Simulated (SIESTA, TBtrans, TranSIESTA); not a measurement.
# 1,9-nonanedithiolate between adatoms on two Au(111) faces, 3 x 3 cell (relaxed at zero bias, lead layers held): electron transport, part 4 of 4

The experiment to be met: conductance 2.6e-5 G₀ ± 2.6e-6 at 300 K (scanning-tunnelling-microscope break junction, peak of the conductance histogram; Charge Transport in Single Au|Alkanedithiol|Au Junctions: Coordination Geometries and Conformational Degrees of Freedom (2008), arxiv:0802.2407). A study of how the conductance of 1,9-nonanedithiolate between adatoms on two Au(111) faces, 3 x 3 cell (relaxed at zero bias, lead layers held) changes with the level of theory. The current runs along the third cell vector; the first and last atoms are layers of the leads.

SIESTA 5.4.2, TBtrans 5.4.2 and TranSIESTA 5.4.2; PBE, numerical atomic orbitals (DZP, SZP on the leads), PseudoDojo norm-conserving files converted to PSML; other levels are named step by step (the session's first sound run).

So far, conductance (G₀): step 5 (transmission at zero bias, 103 atoms, case PBE, DZP, SZP on …) 2.2e-4; step 7 (39 atoms, case leads gold chains, as built) 0.00269; step 9 (case basis SZ, basis lead SZ) 9.8e-6.

## Step 11: T(E) at 0 V, 103 atoms, case functional LDA

This step: LDA, numerical atomic orbitals (DZP, SZP on the leads), PseudoDojo norm-conserving files converted to PSML; Hamiltonian of the periodic cell between leads' self-energies (TBtrans 5.4.2).

The input, TBT.fdf:

```
TS.Voltage 0 eV
TBT.HS DEV.TSHS
%block TBT.k
  4 0 0 0.0
  0 4 0 0.0
  0 0 1 0.0
%endblock TBT.k
%block TBT.Contour.line
  from -1.02 eV to 1.02 eV
  delta 0.04 eV
  method mid-rule
%endblock TBT.Contour.line
TBT.T.Bulk true
TBT.DOS.Gf true
TBT.T.Eig 3
TBT.Elecs.Eta 0.0001 eV
%include DEV.fdf
```

Command:

```sh
> OMP_NUM_THREADS=1 mpirun -n 8 tbtrans TBT.fdf > lda.tbt0.out
```

Output:

```text
[set-up: chosen lines alone; mixer, timer, moment and ruler lines and repeats of a warning are left out throughout]
                           *  WELCOME TO TBtrans  *
reinit: Reading from file TBT.fdf
reinit: System Label: DEV
tbt: Number of transport k-points = 10
tbt: Electronic temperature (reference)             =  300.0000 K
tbt: No applied bias
tbt:           >> Electrodes <<
tbt: >> Left
tbt:   Chemical shift                               =    0.000000 eV
tbt:   Electronic temperature                       =  300.000000 K
[...]
tbt:   Electronic temperature                       =  300.000000 K
tbt:   Electrode self-energy imaginary Eta          =  0.1000E-03 eV
ts:              >> TBtrans contour <<
 Left principal cell is perfect!
 Right principal cell is perfect!
Region (49): [A]-device
  [ 28 -- 76 ]
  [ 1 -- 27 ]
  [ 28 -- 35 ]
  [ 77 -- 103 ]
  [ 59 -- 76 ]
Region (5): [TRI] device region
tbt: [memory] sum of electrode and sparse: 29.466 MB
tbt: Estimated file size of DEV.TBT.nc: 2.349 MB
[...]
Currents (ensure entire Fermi function window):
Left -> Right, V [V] / I [A]:  0.00000     V /  0.00000     A
Left -> Right, V [V] / P [W]:  0.00000     V /  0.00000     W
```

Run time: 8.3 min. Hardware: 8 MPI ranks of Arm Neoverse N1, shared host; peak memory 0.8 GiB.

One spin. The transmission by energy, zero at the Fermi level:

```
energy (eV)  transmission
     -1.000       0.00137
     -0.920       0.00181
     -0.800       0.00277
     -0.720       0.00301
     -0.600       0.00173
     -0.520       0.00101
     -0.400        5.0e-4
     -0.320        3.3e-4
     -0.200        2.3e-4
     -0.120        2.8e-4
      0.000        1.7e-4
      0.120        9.0e-5
      0.200        7.2e-5
      0.320        1.3e-4
      0.400        3.3e-4
      0.480        1.0e-4
      0.600        4.4e-5
      0.720        3.5e-5
      0.800        3.1e-5
      0.880        2.9e-5
      1.000        2.7e-5
```

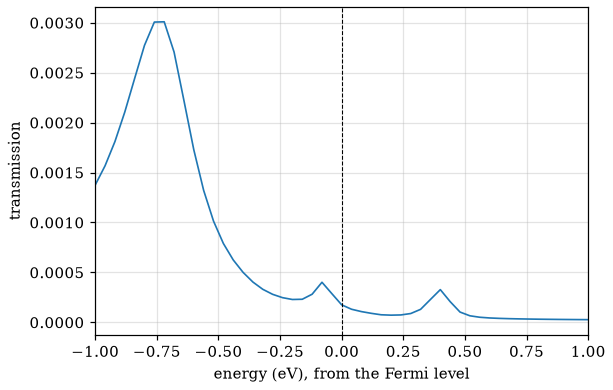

Transmission against energy.

The conductance is 2.0e-4 G0, 7.3 % under that of the case PBE, DZP, SZP on leads, periodic. That is a thermal mean; T at the Fermi level itself gives 1.7e-4 G0. At the Fermi level one eigenchannel carries it, with T = 1.7e-4 (means over the transverse mesh).

## Step 12: Transmission at zero bias, 103 atoms, case transverse k mesh 1×1

This step: PBE, numerical atomic orbitals (DZP, SZP on the leads), PseudoDojo norm-conserving files converted to PSML; Hamiltonian of the periodic cell between leads' self-energies (TBtrans 5.4.2).

Changed here: transverse k mesh 1×1. Tunnelling and scattering vary across the zone, so the transverse mesh is tested.

Edit TBT.fdf of step 11 so:

```diff
@@ -3,4 +3,4 @@
 %block TBT.k
-  4 0 0 0.0
-  0 4 0 0.0
+  1 0 0 0.0
+  0 1 0 0.0
   0 0 1 0.0
```

Command:

```sh
> OMP_NUM_THREADS=1 mpirun -n 8 tbtrans TBT.fdf > gamma.tbt0.out
```

Output:

```text
[set-up: chosen lines alone; mixer, timer, moment and ruler lines and repeats of a warning are left out throughout]
                           *  WELCOME TO TBtrans  *
reinit: Reading from file TBT.fdf
reinit: System Label: DEV
tbt: Number of transport k-points = 1
tbt: Electronic temperature (reference)             =  300.0000 K
tbt: No applied bias
tbt:           >> Electrodes <<
tbt: >> Left
tbt:   Chemical shift                               =    0.000000 eV
tbt:   Electronic temperature                       =  300.000000 K
[...]
tbt:   Electronic temperature                       =  300.000000 K
tbt:   Electrode self-energy imaginary Eta          =  0.1000E-03 eV
ts:              >> TBtrans contour <<
 Left principal cell is perfect!
 Right principal cell is perfect!
Region (49): [A]-device
  [ 28 -- 76 ]
  [ 1 -- 27 ]
  [ 28 -- 35 ]
  [ 77 -- 103 ]
  [ 59 -- 76 ]
Region (5): [TRI] device region
tbt: [memory] sum of electrode and sparse: 29.466 MB
tbt: Estimated file size of DEV.TBT.nc: 252.027 kB
[...]
Currents (ensure entire Fermi function window):
Left -> Right, V [V] / I [A]:  0.00000     V /  0.00000     A
Left -> Right, V [V] / P [W]:  0.00000     V /  0.00000     W
```

The job ended after 65 s (8 MPI ranks; peak memory 0.8 GiB).

One spin. The transmission by energy, zero at the Fermi level:

```
energy (eV)  transmission
     -1.000       0.00179
     -0.840       0.00278
     -0.800       0.00269
     -0.600        5.3e-4
     -0.400        1.2e-4
     -0.200        2.7e-4
     -0.040       0.00365
      0.000       0.00168
      0.200        1.1e-4
      0.400        4.6e-5
      0.600        2.9e-5
      0.800        2.1e-5
      1.000        1.7e-5
```

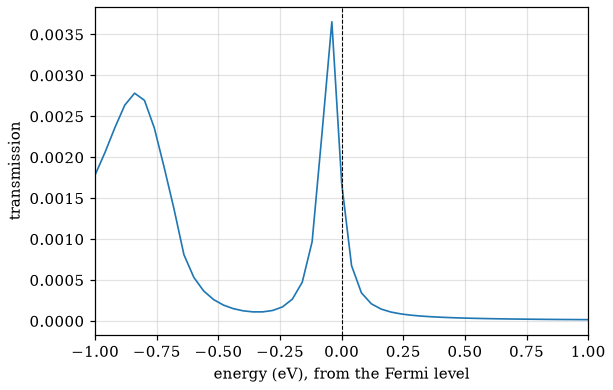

Transmission against energy.

The conductance is 0.00172 G0, 8.0 times that of the case PBE, DZP, SZP on leads, periodic. At the Fermi level one eigenchannel carries it, with T = 0.0017.

## Step 13: Self-consistent junction, 0 V, 103 atoms

This step: PBE, numerical atomic orbitals (DZP, SZP on the leads), PseudoDojo norm-conserving files converted to PSML; open system by non-equilibrium Green functions (TranSIESTA 5.4.2).

Changed here: open boundaries. A periodic run needs no contour and no self-energies in its cycle; at zero bias it agrees with the open one where the leads screen well.

The input, DEV.fdf:

```
SystemLabel DEV
NumberOfAtoms 103
NumberOfSpecies 4
%block ChemicalSpeciesLabel
  1 79 Au
  2 16 S
  3 1 H
  4 6 C
%endblock ChemicalSpeciesLabel
LatticeConstant 1.0 Ang
%block LatticeVectors
  8.845906 0.000000 0.000000
  4.422953 7.660779 0.000000
  0.000000 0.000000 36.864072
%endblock LatticeVectors
AtomicCoordinatesFormat Ang
%block AtomicCoordinatesAndAtomicSpecies
  0.000000 0.000000 1.203775 1
  1.474318 2.553593 1.203775 1
  2.948635 5.107186 1.203775 1
  2.948635 0.000000 1.203775 1
  4.422953 2.553593 1.203775 1
  5.897271 5.107186 1.203775 1
  5.897271 0.000000 1.203775 1
  7.371588 2.553593 1.203775 1
  8.845906 5.107186 1.203775 1
  1.474318 0.851198 3.611326 1
  2.948635 3.404791 3.611326 1
  4.422953 5.958384 3.611326 1
  4.422953 0.851198 3.611326 1
  5.897271 3.404791 3.611326 1
  7.371588 5.958384 3.611326 1
  7.371588 0.851198 3.611326 1
  8.845906 3.404791 3.611326 1
  10.320223 5.958384 3.611326 1
  2.948635 1.702395 6.018877 1
  4.422953 4.255988 6.018877 1
  5.897271 6.809581 6.018877 1
  5.897271 1.702395 6.018877 1
  7.371588 4.255988 6.018877 1
  8.845906 6.809581 6.018877 1
  8.845906 1.702395 6.018877 1
  10.320223 4.255988 6.018877 1
  11.794541 6.809581 6.018877 1
  4.421319 2.543915 8.100337 1
  3.688881 0.457821 8.870710 2
  2.102611 1.512746 10.418709 3
[... 67 atom lines left out ...]
  5.897271 1.702395 35.660297 1
  7.371588 4.255988 35.660297 1
  8.845906 6.809581 35.660297 1
  8.845906 1.702395 35.660297 1
  10.320223 4.255988 35.660297 1
  11.794541 6.809581 35.660297 1
%endblock AtomicCoordinatesAndAtomicSpecies
XC.Functional GGA
XC.Authors PBE
PAO.BasisSize DZP
PAO.EnergyShift 0.01 Ry
PAO.SplitNorm 0.15
Mesh.Cutoff 300 Ry
ElectronicTemperature 300 K
Spin non-polarized
MaxSCFIterations 200
SCF.MustConverge true
SCF.DM.Tolerance 0.002
SCF.H.Tolerance 0.03 eV
TS.SCF.DM.Tolerance 0.0001
TS.SCF.H.Tolerance 2.205e-04 Ry
SCF.Mixer.Method Pulay
SCF.Mixer.Weight 0.05
SCF.Mixer.History 10
WriteMullikenPop 1
%block PAO.BasisSizes
  Au SZP
%endblock PAO.BasisSizes
%block kgrid.MonkhorstPack
  4 0 0 0.0
  0 4 0 0.0
  0 0 2 0.0
%endblock kgrid.MonkhorstPack
%block TS.Elecs
  Left
  Right
%endblock TS.Elecs
%block TS.Elec.Left
  HS ELEC.TSHS
  chemical-potential Left
  semi-inf-direction -A3
  electrode-position 1
  bulk false
  Eta 0.0001 eV
  Out-of-core true
  tbt.Out-of-core false
%endblock TS.Elec.Left
%block TS.Elec.Right
  HS ELEC.TSHS
  chemical-potential Right
  semi-inf-direction +A3
  electrode-position end -1
  bulk false
  Eta 0.0001 eV
  Out-of-core true
  tbt.Out-of-core false
%endblock TS.Elec.Right
%block TS.ChemPots
  Left
  Right
%endblock TS.ChemPots
%block TS.ChemPot.Left
  mu V/2
  contour.eq
    begin
      C-Left
      T-Left
    end
%endblock TS.ChemPot.Left
%block TS.Contour.C-Left
  part circle
  from -130.0 eV + V/2 to -10 kT + V/2
  points 40
  method g-legendre
%endblock TS.Contour.C-Left
%block TS.Contour.T-Left
  part tail
  from prev to inf
  points 10
  method g-fermi
%endblock TS.Contour.T-Left
%block TS.ChemPot.Right
  mu -V/2
  contour.eq
    begin
      C-Right
      T-Right
    end
%endblock TS.ChemPot.Right
%block TS.Contour.C-Right
  part circle
  from -130.0 eV - V/2 to -10 kT - V/2
  points 40
  method g-legendre
%endblock TS.Contour.C-Right
%block TS.Contour.T-Right
  part tail
  from prev to inf
  points 10
  method g-fermi
%endblock TS.Contour.T-Right
TS.Elecs.Neglect.Principal true
TS.Contours.Eq.Pole 2.5 eV
%block TS.Contours.nEq
  neq
%endblock TS.Contours.nEq
%block TS.Contour.nEq.neq
  part line
  from -|V|/2 - 5 kT to |V|/2 + 5 kT
  delta 0.02 eV
  method mid-rule
%endblock TS.Contour.nEq.neq
SaveElectrostaticPotential true
DM.UseSaveDM true
SolutionMethod transiesta
TS.Voltage 0 eV
TS.SCF.dQ.Converge false
TS.Contours.nEq.Eta 0.005 eV
```

Command:

```sh
> OMP_NUM_THREADS=1 mpirun -n 8 siesta DEV.fdf > open.scf0.out
```

Output:

```text
[...]
initatomlists: Number of atoms, orbitals, and projectors:    103  1195  2048
siesta: k-grid: Number of k-points = 23
ts: Voltage                                         =    0.0000 Volts
Attempting to read DM, EDM from TSDE file... Failed...
Attempting to read DM from file... Failed...
InitMesh: MESH = 80 x 80 x 400 = 2560000
[...]
iscf     Eharris(eV)        E_KS(eV)     FreeEng(eV)     dDmax    Ef(eV) dHmax(eV)
[...]
ts-scf:   54  -300674.351650  -300674.360047  -300674.360047  0.000402 -2.874381  0.111795
ts-q:   441.175   509.124     1.122   507.484     4.877 -0.332E+01
ts-scf:   55  -300674.269816  -300674.308044  -300674.308044  0.001549 -2.874381  0.022004
ts-q:   441.184   509.125     1.122   507.485     4.877 -0.330E+01
ts-scf:   56  -300674.390451  -300674.355693  -300674.355693  0.001273 -2.874381  0.051682
ts-q:   441.184   509.125     1.122   507.485     4.877 -0.330E+01
ts-scf:   57  -300674.356127  -300674.355914  -300674.355914  0.000054 -2.874381  0.044969
[...]
Excess charge                [dQ]  : -3.29762E+00
siesta:         Total = -300630.010366
siesta:         Fermi =      -2.874381
dhscf: Vacuum level (max, mean) =    5.103247    4.185608 eV
Job completed
```

It took 69 min on 8 MPI ranks; peak memory 2.5 GiB.

The run finished with changed settings (negf = true); it serves as a test.

The cycle met its tolerances with 3.3 electrons missing, so this case is not a sound solution and its transmission is not used. The charge balance is the check that shows it.

## Step 14: T(E) at 0 V, 103 atoms

This step: PBE, numerical atomic orbitals (DZP, SZP on the leads), PseudoDojo norm-conserving files converted to PSML; open system by non-equilibrium Green functions (TBtrans 5.4.2).

Edit TBT.fdf of step 12 so:

```diff
@@ -1,6 +1,5 @@
 TS.Voltage 0 eV
-TBT.HS DEV.TSHS
 %block TBT.k
-  1 0 0 0.0
-  0 1 0 0.0
+  4 0 0 0.0
+  0 4 0 0.0
   0 0 1 0.0
```

Command:

```sh
> OMP_NUM_THREADS=1 mpirun -n 8 tbtrans TBT.fdf > open.tbt0.out
```

Output:

```text
[set-up: chosen lines alone; mixer, timer, moment and ruler lines and repeats of a warning are left out throughout]
                           *  WELCOME TO TBtrans  *
reinit: Reading from file TBT.fdf
reinit: System Label: DEV
tbt: Number of transport k-points = 10
tbt: Electronic temperature (reference)             =  300.0000 K
tbt: No applied bias
tbt:           >> Electrodes <<
tbt: >> Left
tbt:   Chemical shift                               =    0.000000 eV
tbt:   Electronic temperature                       =  300.000000 K
tbt:   Electrode self-energy imaginary Eta          =  0.1000E-03 eV
tbt: >> Right
tbt:   Chemical shift                               =    0.000000 eV
tbt:   Electronic temperature                       =  300.000000 K
tbt:   Electrode self-energy imaginary Eta          =  0.1000E-03 eV
ts:              >> TBtrans contour <<
 Left principal cell is perfect!
 Right principal cell is perfect!
Region (49): [A]-device
  [ 28 -- 76 ]
  [ 1 -- 27 ]
  [ 28 -- 35 ]
  [ 77 -- 103 ]
  [ 59 -- 76 ]
Region (5): [TRI] device region
tbt: [memory] sum of electrode and sparse: 29.466 MB
tbt: Estimated file size of DEV.TBT.nc: 2.349 MB
[...]
Currents (ensure entire Fermi function window):
Left -> Right, V [V] / I [A]:  0.00000     V /  0.00000     A
Left -> Right, V [V] / P [W]:  0.00000     V /  0.00000     W
```

Run time: 8.5 min. Hardware: 8 MPI ranks; peak memory 0.8 GiB.

The run finished with changed settings (negf = true); it serves as a test.

The cycle met its tolerances with 3.3 electrons missing, so this case is not a sound solution and its transmission is not used. The charge balance is the check that shows it.

Side by side:

```
                       quantity  this run  sound run  difference
transmission at the Fermi level  0.043862   2.105e-4      0.0437
               conductance (G₀)  0.051417   2.157e-4      0.0512
```

The two runs differ clearly in the conductance: 0.0514 G₀ against 2.2e-4 G₀.

## Step 15: The ladder of levels

This step: transmission of one junction over levels of basis, functional and code, with cost (SIESTA post-processed).

The levels are set side by side. They share one geometry, unless a row names other leads, so they differ by the settings that each row names.

Times from shared hosts; unsound rungs are left out. All levels:

```
                           level  program  T at E_F, sum over listed spins  conductance (G0)  r.m.s. of T(E) from the first row  core-minutes, all zero-bias steps
PBE, DZP, SZP on leads, periodic  TBtrans                          2.10e-4           2.16e-4                                  0                              302.1
     leads gold chains, as built  TBtrans                          0.00108          0.002692                           0.004441                              27.12
         basis SZ, basis lead SZ  TBtrans                          9.76e-6           9.76e-6                           0.001225                              117.1
                  functional LDA  TBtrans                          1.75e-4           2.00e-4                            2.26e-4                              327.4
           transverse k mesh 1×1  TBtrans                         0.001678          0.001715                            7.13e-4                              275.5
```

1e-10 stands for smaller values and for energies where a level's lead has no channel. The transmission by energy, zero at the Fermi level:

```
energy (eV)  PBE, DZP, SZP on leads, periodic  leads gold chains, as built  basis SZ, basis lead SZ  functional LDA  transverse k mesh 1×1
     -1.000                           0.00169                       5.6e-4                   2.6e-5         0.00137                0.00179
     -0.800                           0.00344                       5.8e-4                   1.9e-5         0.00277                0.00269
     -0.720                           0.00303                       5.8e-4                   1.7e-5         0.00301                0.00187
     -0.600                           0.00141                       6.8e-4                   1.5e-5         0.00173                 5.3e-4
     -0.400                            4.2e-4                      0.00117                   1.2e-5          5.0e-4                 1.2e-4
     -0.200                            2.0e-4                      0.00612                   1.1e-5          2.3e-4                 2.7e-4
     -0.120                            2.1e-4                       0.0234                   1.0e-5          2.8e-4                 9.7e-4
      0.000                            2.1e-4                      0.00108                   9.8e-6          1.7e-4                0.00168
      0.200                            6.7e-5                       1.2e-4                   9.2e-6          7.2e-5                 1.1e-4
      0.400                            2.6e-4                       3.8e-5                   8.9e-6          3.3e-4                 4.6e-5
      0.600                            4.4e-5                       1.4e-5                   8.8e-6          4.4e-5                 2.9e-5
      0.800                            3.1e-5                       5.4e-6                   9.0e-6          3.1e-5                 2.1e-5
      1.000                            2.6e-5                       1.7e-6                   9.4e-6          2.7e-5                 1.7e-5
```

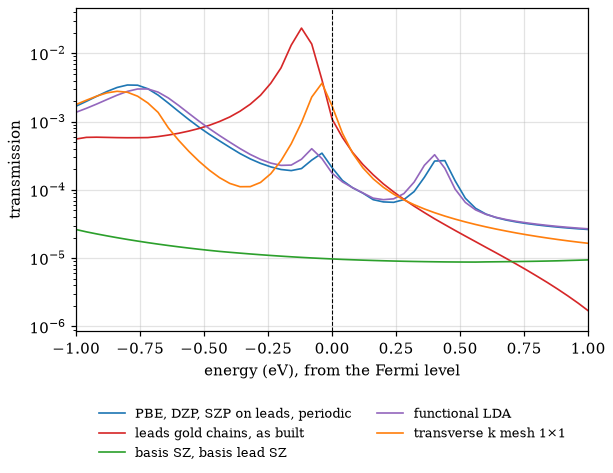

Transmission against energy.

## Step 16: Results

```json
{"conductance, PBE, DZP, SZP on leads, periodic": "2.2e-4 G₀", "conductance, leads gold chains, as built": "0.00269 G₀", "conductance, basis SZ, basis lead SZ": "9.8e-6 G₀", "conductance, functional LDA": "2.0e-4 G₀", "conductance, transverse k mesh 1×1": "0.00172 G₀", "largest force component left on a free atom in the relaxation shown, at its settings": "0.0470 eV/Å", "conductance, measured": "2.58e-5 G₀ at 300 K (measured, scanning-tunnelling-microscope break junction, peak of the conductance histogram; Charge Transport in Single Au|Alkanedithiol|Au Junctions: Coordination Geometries and Conformational Degrees of Freedom (2008), arxiv:0802.2407)"}
```

In words: With T(E) at one k-point, a test of sampling and no level, the conductance is 0.00172 G0. The conductance is 2.2e-4 G0 by PBE, DZP, SZP on leads, periodic and spans 9.8e-6 (basis SZ, basis lead SZ) to 0.00269 G0 (leads gold chains, as built) over the 4 levels of the ladder counted here; side tests aren't counted. So the choice decides the result. Among rungs that give a conductance the cost spans 27 to 327 core-minutes on shared hosts, where costs within about 30 % count as alike and the number of cycles enters too; among the ladder's rungs the cheapest within 10 % of the conductance by PBE, DZP, SZP on leads, periodic is PBE, DZP, SZP on leads, periodic or functional LDA, a match at the Fermi level that need not hold over the whole curve. The measured conductance is 2.6e-5 G0, the most frequent value of many break-junction traces; the paper finds low, medium and high classes and assigns the medium one to all-trans chains bound atop at both ends. The first level gives 8.4 times that; basis SZ, basis lead SZ comes nearest (0.38 times) and leads gold chains, as built is farthest (104 times). One computed geometry stands for the whole ensemble, so nearness can be by chance. Semilocal functionals misplace molecular levels, as a rule towards the Fermi level. The lower face lies in the electrode layer itself, so the junction's own Hamiltonian is kept there and the leads enter by their self-energies alone. In the case transverse k mesh 1×1 T(E) doesn't run one way near the Fermi level; it lies from 3.4e-4 to 0.0037 within 0.08 eV. T(E) is not on one transverse mesh throughout (4×4 and 1×1), so differences between cases hold the meshes' errors too. A band edge of the lead lies within 0.04 eV of the Fermi level in the case leads gold chains, as built, so small shifts move those values. The first level has a periodic cell; rungs on a periodic cell are best compared with each other, since against an open run the change of boundary enters too. Spin-orbit coupling is left out. Of the session's 20 records, 6 are not shown: repeated electrode runs and relaxations, cycles of the same form as earlier ones, some side tests of settings, or summaries that rest on unsound runs.

[Logs are printed without paths, hosts, clocks, repeated set-up lines and the standing remarks that a program may print on its own settings, such as how far it seeks lower states.]

[Hosts, paths, dates, database ids (printed as entryN), source tags and the programs' standing remarks are cut or masked in the printed files.]

[The hand estimate by Mott's formula is printed only where it lies within 25 % of the full integral.]
